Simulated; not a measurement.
# Run report: C₃H₅AlO₄, molecular dynamics (part 1 of 4)

C₃H₅AlO₄, computed with RKS revPBE-d3bj/6-31G*.

The geometry comes from this level: PBE0-D4/def2-TZVP. Figures and captions count atoms from 1; the log counts them from 0 in places.

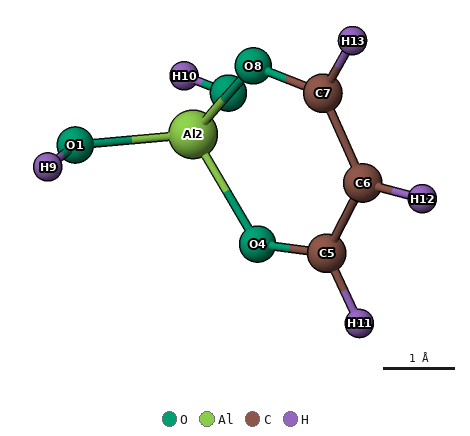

**Figure 1.** The input geometry (ball-and-stick view, seen at a tilt; atoms are numbered from 1 in the order of the input). Sticks mark near contacts. Bond lengths as drawn: Al–O 1.70 to 1.83 Å, C–C 1.39 Å, C–H 1.08 to 1.09 Å, C–O 1.27 Å and H–O 0.95 Å.

Input
```yaml
crystal:
  periodic: [false, false, false]
  atoms:
    - {symbol: O, position_ang: [0.907012, 1.086548, 2.274348]}
    - {symbol: Al, position_ang: [1.009437, 0.348236, 0.748060]}
    - {symbol: O, position_ang: [2.551125, 0.025946, 0.113369]}
    - {symbol: O, position_ang: [0.038791, 1.240674, -0.524171]}
    - {symbol: C, position_ang: [-0.874449, 0.747896, -1.248585]}
    - {symbol: C, position_ang: [-1.374114, -0.544858, -1.152707]}
    - {symbol: C, position_ang: [-0.898690, -1.431219, -0.194429]}
    - {symbol: O, position_ang: [0.011977, -1.185615, 0.649420]}
    - {symbol: H, position_ang: [0.096978, 1.306390, 2.725951]}
    - {symbol: H, position_ang: [3.347874, 0.244537, 0.590854]}
    - {symbol: H, position_ang: [-1.297304, 1.419480, -2.002451]}
    - {symbol: H, position_ang: [-2.158145, -0.861501, -1.825277]}
    - {symbol: H, position_ang: [-1.340192, -2.431316, -0.139481]}
basis:
  gaussian: {orbitals: "6-31G*"}
hamiltonian: {xc: {name: revPBE}, dispersion: d3bj}
md: {timestep: 1 fs, n_steps: 50, ensemble: nve, temperature: 700, initial_velocities: maxwell_boltzmann, seed: 519}
```

Machine: 4 threads of Arm Neoverse V2, 23 GiB of memory available, shared host.

Launch command:
```bash
dft run in.yaml --threads 4 --pin off --events-out ev --progress --plain --max-ram 11315MiB
```

What the program printed
```
Functional definition: revPBE
  name "revPBE"
  cite "Zhang & Yang, Phys. Rev. Lett. 80, 890 (1998) doi:10.1103/PhysRevLett.80.890"
  cite "Perdew, Burke & Ernzerhof, Phys. Rev. Lett. 77, 3865 (1996) doi:10.1103/PhysRevLett.77.3865"
  parameter kappa = 1.245
  parameter beta = 0.06672455060314922
  exchange = pbe_x(kappa = kappa, mu = beta*pi^2/3)
  correlation = pbe_c(beta = beta)
1457 factors; their error is unknown
mean field evaluation 1: about -17958.3727 eV, gradient 1.0e2 eV
mean field evaluation 2: about -17859.8034 eV, gradient 2.2e2 eV
mean field evaluation 4: about -17976.1897 eV, gradient 1.2e1 eV
mean field evaluation 8: about -17976.5139 eV, gradient 2.5e-1 eV
mean field evaluation 16: about -17976.4210 eV, gradient 7.7e-4 eV
mean field -17976.42104421 eV, -660.6212885189 hartree, gradient 4.2e-5 eV, S^2 0.000000; 0 other end points of the search recorded, 0 dependent functions left out
the calculation of the forces begins
reference -17976.42110244 eV, -660.6212906587 hartree; 34, 34 occupied and 100, 100 virtual orbitals, 1457 factors
md step     0: t =     0.00 fs  T =   700.0 K  F+E_penalty+E_count = -17977.16148383 eV  E_kin = 0.995302 eV  conserved = -17976.16618184 eV  (32 SCF iters)
these checks for a lower state are left out or cut short: starts, cluster_reference, orbital_swaps, neighbouring_geometries, increment
1457 factors; their error is unknown
mean field -17976.36973552 eV, -660.6194029593 hartree, gradient 1.5e-5 eV, S^2 0.000000; 0 other end points of the search recorded, 0 dependent functions left out
the calculation of the forces begins
reference -17976.36979361 eV, -660.6194050940 hartree; 34, 34 occupied and 100, 100 virtual orbitals, 1457 factors
md step     1: t =     1.00 fs  T =   663.3 K  F+E_penalty+E_count = -17977.10972194 eV  E_kin = 0.943071 eV  conserved = -17976.16665089 eV  (33 SCF iters, 3 dispersion substeps)
[... from here on the SCF iterations and repeated set-up lines of each step are left out, up to the last step ...]
md step     2: t =     2.00 fs  T =   582.3 K  F+E_penalty+E_count = -17976.99208156 eV  E_kin = 0.827978 eV  conserved = -17976.16410367 eV  (34 SCF iters, 3 dispersion substeps)
md step     3: t =     3.00 fs  T =   483.4 K  F+E_penalty+E_count = -17976.84805940 eV  E_kin = 0.687364 eV  conserved = -17976.16069561 eV  (34 SCF iters, 3 dispersion substeps)
md step     4: t =     4.00 fs  T =   401.4 K  F+E_penalty+E_count = -17976.73013667 eV  E_kin = 0.570709 eV  conserved = -17976.15942805 eV  (34 SCF iters, 3 dispersion substeps)
md step     5: t =     5.00 fs  T =   350.1 K  F+E_penalty+E_count = -17976.65848736 eV  E_kin = 0.497776 eV  conserved = -17976.16071119 eV  (34 SCF iters, 3 dispersion substeps)
md step     6: t =     6.00 fs  T =   318.6 K  F+E_penalty+E_count = -17976.61497350 eV  E_kin = 0.452978 eV  conserved = -17976.16199524 eV  (34 SCF iters, 3 dispersion substeps)
md step     7: t =     7.00 fs  T =   295.8 K  F+E_penalty+E_count = -17976.58157586 eV  E_kin = 0.420591 eV  conserved = -17976.16098461 eV  (34 SCF iters, 3 dispersion substeps)
md step     8: t =     8.00 fs  T =   288.4 K  F+E_penalty+E_count = -17976.57056679 eV  E_kin = 0.410129 eV  conserved = -17976.16043829 eV  (34 SCF iters, 3 dispersion substeps)
md step     9: t =     9.00 fs  T =   298.5 K  F+E_penalty+E_count = -17976.58701480 eV  E_kin = 0.424486 eV  conserved = -17976.16252874 eV  (34 SCF iters, 3 dispersion substeps)
md step    10: t =    10.00 fs  T =   308.0 K  F+E_penalty+E_count = -17976.60150656 eV  E_kin = 0.437979 eV  conserved = -17976.16352732 eV  (35 SCF iters, 3 dispersion substeps)
md step    11: t =    11.00 fs  T =   306.7 K  F+E_penalty+E_count = -17976.59829783 eV  E_kin = 0.436117 eV  conserved = -17976.16218110 eV  (34 SCF iters, 3 dispersion substeps)
md step    12: t =    12.00 fs  T =   305.5 K  F+E_penalty+E_count = -17976.59540637 eV  E_kin = 0.434363 eV  conserved = -17976.16104318 eV  (34 SCF iters, 3 dispersion substeps)
md step    13: t =    13.00 fs  T =   315.1 K  F+E_penalty+E_count = -17976.60963528 eV  E_kin = 0.447994 eV  conserved = -17976.16164108 eV  (35 SCF iters, 3 dispersion substeps)
md step    14: t =    14.00 fs  T =   330.5 K  F+E_penalty+E_count = -17976.63275955 eV  E_kin = 0.469931 eV  conserved = -17976.16282890 eV  (34 SCF iters, 3 dispersion substeps)
md step    15: t =    15.00 fs  T =   342.7 K  F+E_penalty+E_count = -17976.64919804 eV  E_kin = 0.487307 eV  conserved = -17976.16189082 eV  (35 SCF iters, 3 dispersion substeps)
md step    16: t =    16.00 fs  T =   361.6 K  F+E_penalty+E_count = -17976.67372093 eV  E_kin = 0.514166 eV  conserved = -17976.15955533 eV  (34 SCF iters, 3 dispersion substeps)
md step    17: t =    17.00 fs  T =   405.6 K  F+E_penalty+E_count = -17976.73732179 eV  E_kin = 0.576725 eV  conserved = -17976.16059672 eV  (34 SCF iters, 3 dispersion substeps)
md step    18: t =    18.00 fs  T =   464.8 K  F+E_penalty+E_count = -17976.82456697 eV  E_kin = 0.660912 eV  conserved = -17976.16365527 eV  (34 SCF iters, 3 dispersion substeps)
md step    19: t =    19.00 fs  T =   512.1 K  F+E_penalty+E_count = -17976.89199231 eV  E_kin = 0.728171 eV  conserved = -17976.16382152 eV  (34 SCF iters, 3 dispersion substeps)
md step    20: t =    20.00 fs  T =   543.5 K  F+E_penalty+E_count = -17976.93490775 eV  E_kin = 0.772804 eV  conserved = -17976.16210424 eV  (34 SCF iters, 3 dispersion substeps)
md step    21: t =    21.00 fs  T =   572.7 K  F+E_penalty+E_count = -17976.97649376 eV  E_kin = 0.814315 eV  conserved = -17976.16217871 eV  (34 SCF iters, 3 dispersion substeps)
md step    22: t =    22.00 fs  T =   598.1 K  F+E_penalty+E_count = -17977.01495610 eV  E_kin = 0.850367 eV  conserved = -17976.16458927 eV  (33 SCF iters, 3 dispersion substeps)
md step    23: t =    23.00 fs  T =   597.5 K  F+E_penalty+E_count = -17977.01547764 eV  E_kin = 0.849559 eV  conserved = -17976.16591825 eV  (33 SCF iters, 3 dispersion substeps)
md step    24: t =    24.00 fs  T =   560.6 K  F+E_penalty+E_count = -17976.96046936 eV  E_kin = 0.797154 eV  conserved = -17976.16331570 eV  (34 SCF iters, 3 dispersion substeps)
md step    25: t =    25.00 fs  T =   512.1 K  F+E_penalty+E_count = -17976.88812034 eV  E_kin = 0.728110 eV  conserved = -17976.16001060 eV  (34 SCF iters, 3 dispersion substeps)
md step    26: t =    26.00 fs  T =   482.1 K  F+E_penalty+E_count = -17976.84591981 eV  E_kin = 0.685437 eV  conserved = -17976.16048270 eV  (34 SCF iters, 3 dispersion substeps)
md step    27: t =    27.00 fs  T =   469.7 K  F+E_penalty+E_count = -17976.83004642 eV  E_kin = 0.667792 eV  conserved = -17976.16225413 eV  (34 SCF iters, 3 dispersion substeps)
md step    28: t =    28.00 fs  T =   459.5 K  F+E_penalty+E_count = -17976.81570918 eV  E_kin = 0.653411 eV  conserved = -17976.16229799 eV  (34 SCF iters, 3 dispersion substeps)
md step    29: t =    29.00 fs  T =   449.7 K  F+E_penalty+E_count = -17976.80088816 eV  E_kin = 0.639396 eV  conserved = -17976.16149209 eV  (35 SCF iters, 3 dispersion substeps)
md step    30: t =    30.00 fs  T =   447.2 K  F+E_penalty+E_count = -17976.79708629 eV  E_kin = 0.635843 eV  conserved = -17976.16124293 eV  (34 SCF iters, 3 dispersion substeps)
md step    31: t =    31.00 fs  T =   453.8 K  F+E_penalty+E_count = -17976.80721370 eV  E_kin = 0.645194 eV  conserved = -17976.16201976 eV  (35 SCF iters, 3 dispersion substeps)
md step    32: t =    32.00 fs  T =   460.9 K  F+E_penalty+E_count = -17976.81832518 eV  E_kin = 0.655351 eV  conserved = -17976.16297402 eV  (35 SCF iters, 3 dispersion substeps)
md step    33: t =    33.00 fs  T =   459.3 K  F+E_penalty+E_count = -17976.81568070 eV  E_kin = 0.653022 eV  conserved = -17976.16265908 eV  (36 SCF iters, 3 dispersion substeps)
md step    34: t =    34.00 fs  T =   449.7 K  F+E_penalty+E_count = -17976.80176477 eV  E_kin = 0.639399 eV  conserved = -17976.16236604 eV  (34 SCF iters, 3 dispersion substeps)
md step    35: t =    35.00 fs  T =   432.9 K  F+E_penalty+E_count = -17976.77900337 eV  E_kin = 0.615501 eV  conserved = -17976.16350265 eV  (36 SCF iters, 3 dispersion substeps)
md step    36: t =    36.00 fs  T =   400.6 K  F+E_penalty+E_count = -17976.73313797 eV  E_kin = 0.569597 eV  conserved = -17976.16354132 eV  (35 SCF iters, 3 dispersion substeps)
md step    37: t =    37.00 fs  T =   354.1 K  F+E_penalty+E_count = -17976.66518456 eV  E_kin = 0.503546 eV  conserved = -17976.16163859 eV  (35 SCF iters, 3 dispersion substeps)
md step    38: t =    38.00 fs  T =   311.4 K  F+E_penalty+E_count = -17976.60296203 eV  E_kin = 0.442697 eV  conserved = -17976.16026465 eV  (34 SCF iters, 3 dispersion substeps)
md step    39: t =    39.00 fs  T =   285.5 K  F+E_penalty+E_count = -17976.56680394 eV  E_kin = 0.405889 eV  conserved = -17976.16091459 eV  (35 SCF iters, 3 dispersion substeps)
md step    40: t =    40.00 fs  T =   270.6 K  F+E_penalty+E_count = -17976.54714150 eV  E_kin = 0.384791 eV  conserved = -17976.16235076 eV  (34 SCF iters, 3 dispersion substeps)
md step    41: t =    41.00 fs  T =   254.2 K  F+E_penalty+E_count = -17976.52343012 eV  E_kin = 0.361428 eV  conserved = -17976.16200235 eV  (34 SCF iters, 3 dispersion substeps)
md step    42: t =    42.00 fs  T =   240.6 K  F+E_penalty+E_count = -17976.50185318 eV  E_kin = 0.342115 eV  conserved = -17976.15973865 eV  (34 SCF iters, 3 dispersion substeps)
md step    43: t =    43.00 fs  T =   249.2 K  F+E_penalty+E_count = -17976.51411409 eV  E_kin = 0.354323 eV  conserved = -17976.15979098 eV  (34 SCF iters, 3 dispersion substeps)
md step    44: t =    44.00 fs  T =   277.8 K  F+E_penalty+E_count = -17976.55837316 eV  E_kin = 0.395023 eV  conserved = -17976.16334988 eV  (34 SCF iters, 3 dispersion substeps)
md step    45: t =    45.00 fs  T =   295.3 K  F+E_penalty+E_count = -17976.58501064 eV  E_kin = 0.419884 eV  conserved = -17976.16512685 eV  (34 SCF iters, 3 dispersion substeps)
md step    46: t =    46.00 fs  T =   285.1 K  F+E_penalty+E_count = -17976.56836116 eV  E_kin = 0.405317 eV  conserved = -17976.16304411 eV  (35 SCF iters, 3 dispersion substeps)
md step    47: t =    47.00 fs  T =   266.1 K  F+E_penalty+E_count = -17976.53867845 eV  E_kin = 0.378370 eV  conserved = -17976.16030877 eV  (34 SCF iters, 3 dispersion substeps)
md step    48: t =    48.00 fs  T =   265.2 K  F+E_penalty+E_count = -17976.53708501 eV  E_kin = 0.377071 eV  conserved = -17976.16001366 eV  (34 SCF iters, 3 dispersion substeps)
md step    49: t =    49.00 fs  T =   285.7 K  F+E_penalty+E_count = -17976.56829308 eV  E_kin = 0.406206 eV  conserved = -17976.16208659 eV  (34 SCF iters, 3 dispersion substeps)
these checks for a lower state are left out or cut short: starts, cluster_reference, orbital_swaps, neighbouring_geometries, increment
1457 factors; their error is unknown
mean field evaluation 416: about -17975.8887 eV, gradient 2.2e-3 eV
mean field -17975.88871239 eV, -660.6017256852 hartree, gradient 1.4e-5 eV, S^2 0.000000; 0 other end points of the search recorded, 0 dependent functions left out
the calculation of the forces begins
reference -17975.88877149 eV, -660.6017278574 hartree; 34, 34 occupied and 100, 100 virtual orbitals, 1457 factors
1457 factors; their error is unknown
mean field -17975.88871239 eV, -660.6017256852 hartree, gradient 2.3e-5 eV, S^2 0.000000; 1 other end points of the search recorded, 0 dependent functions left out
the calculation of the forces begins
reference -17975.88877149 eV, -660.6017278574 hartree; 34, 34 occupied and 100, 100 virtual orbitals, 1457 factors
md step    50: t =    50.00 fs  T =   308.6 K  F+E_penalty+E_count = -17976.60221026 eV  E_kin = 0.438844 eV  conserved = -17976.16336587 eV  (34 SCF iters, 3 dispersion substeps)
```

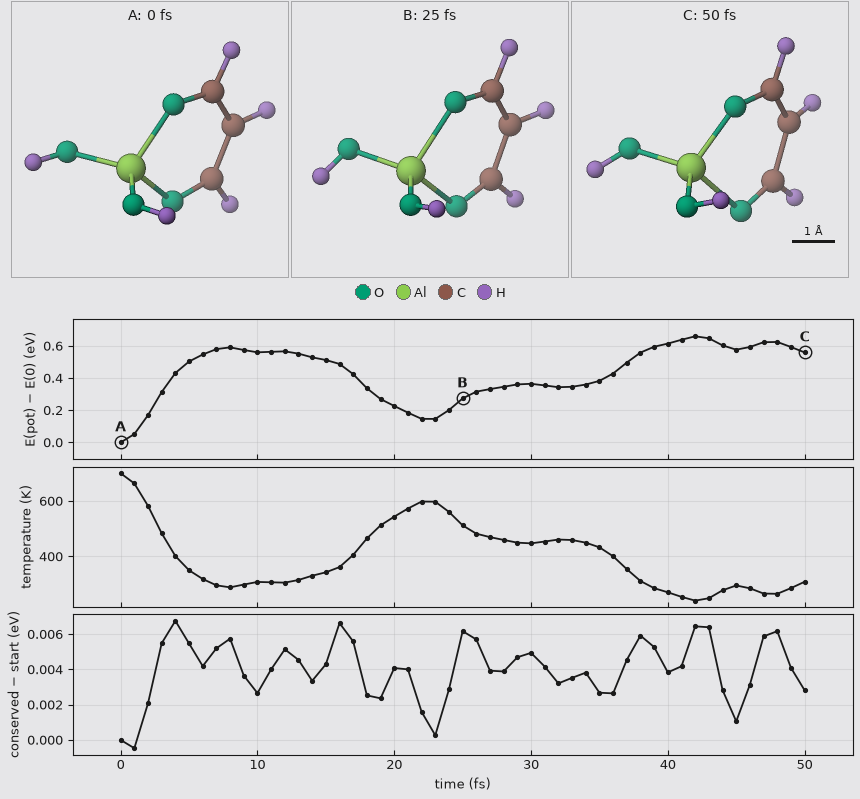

**Figure 2.** Frames of the molecular dynamics (ball-and-stick, seen at a tilt) above the curves, on which the letters mark them. The trajectory kept here has 51 frames over 50 fs. The temperature starts at 700 K, ranges from 241 to 700 K and averages 363 K over the second half. The potential energy ends 0.559 eV above its first value. The conserved quantity stays within 0.0072 eV. After an unweighted best fit of the last frame on the first, the root-mean-square displacement is 0.27 Å.

```
Total energy: -17976.60226937 eV, -660.6279484206 hartree
Atom 0 at     1.053701     1.116895     2.420129 Å, force    -0.294328    -0.217181    -0.486538 eV/Å
Atom 1 at     1.008716     0.307765     0.864907 Å, force     0.821740     0.833337    -0.893889 eV/Å
Atom 2 at     2.503379    -0.073536     0.021606 Å, force    -1.058913    -0.221666     0.103290 eV/Å
Atom 3 at    -0.140201     1.456740    -0.641251 Å, force     1.849496     0.568681     2.298810 eV/Å
Atom 4 at    -0.878822     0.790790    -1.367596 Å, force    -1.927738    -2.739874    -1.969506 eV/Å
Atom 5 at    -1.259193    -0.627145    -1.280876 Å, force     0.782807     0.061367     0.818620 eV/Å
Atom 6 at    -0.882610    -1.486843    -0.228408 Å, force     1.207315     0.513508     1.127530 eV/Å
Atom 7 at    -0.035225    -1.152518     0.779900 Å, force    -1.534638    -0.390429    -1.229178 eV/Å
Atom 8 at     0.233446     0.923760     2.912829 Å, force     0.021378     0.113321     0.197978 eV/Å
Atom 9 at     3.321228     0.429825     0.058877 Å, force     0.265290     0.393030     0.199128 eV/Å
Atom 10 at    -1.369851     1.253140    -2.266281 Å, force     0.316682     0.384708     0.367784 eV/Å
Atom 11 at    -1.790041    -1.025017    -2.148673 Å, force    -0.316275    -0.046450     0.218026 eV/Å
Atom 12 at    -1.215411    -2.546026    -0.054709 Å, force    -0.132817     0.747648    -0.752056 eV/Å
Dipole moment:    -0.645679    -0.180377    -0.376290 e Å
```

Trajectory as extended XYZ (Å, eV, eV/Å), 51 frames, from step=0 to step=50
```
13
Properties=species:S:1:pos:R:3:forces:R:3 step=0 time_fs=0.0 energy=-17977.16148 temperature=700.0
O     0.9070    1.0865    2.2743    0.7368   0.2143   0.4448
Al    1.0094    0.3482    0.7481    0.0030   0.0529   0.1117
O     2.5511    0.0259    0.1134    0.1005  -0.3970  -0.8274
O     0.0388    1.2407   -0.5242    0.8519   1.0880   0.4233
C    -0.8744    0.7479   -1.2486   -0.7386  -0.0724  -0.7625
C    -1.3741   -0.5449   -1.1527   -0.3494  -0.1476  -0.3141
C    -0.8987   -1.4312   -0.1944   -0.7433  -0.5399  -0.5360
O     0.0120   -1.1856    0.6494    0.8357  -0.3586   1.1227
H     0.0970    1.3064    2.7260   -0.7492   0.1787   0.3671
H     3.3479    0.2445    0.5909    0.6517   0.2133   0.4629
H    -1.2973    1.4195   -2.0025   -0.1488   0.2455  -0.2665
H    -2.1581   -0.8615   -1.8253   -0.2945  -0.1184  -0.2515
H    -1.3402   -2.4313   -0.1395   -0.1556  -0.3587   0.0256
```

Timing: the run behind this (13 atoms in its input) needed 1.7 min (wall time) on 4 threads of Arm Neoverse V2. The machine was shared, and the program was a development build.
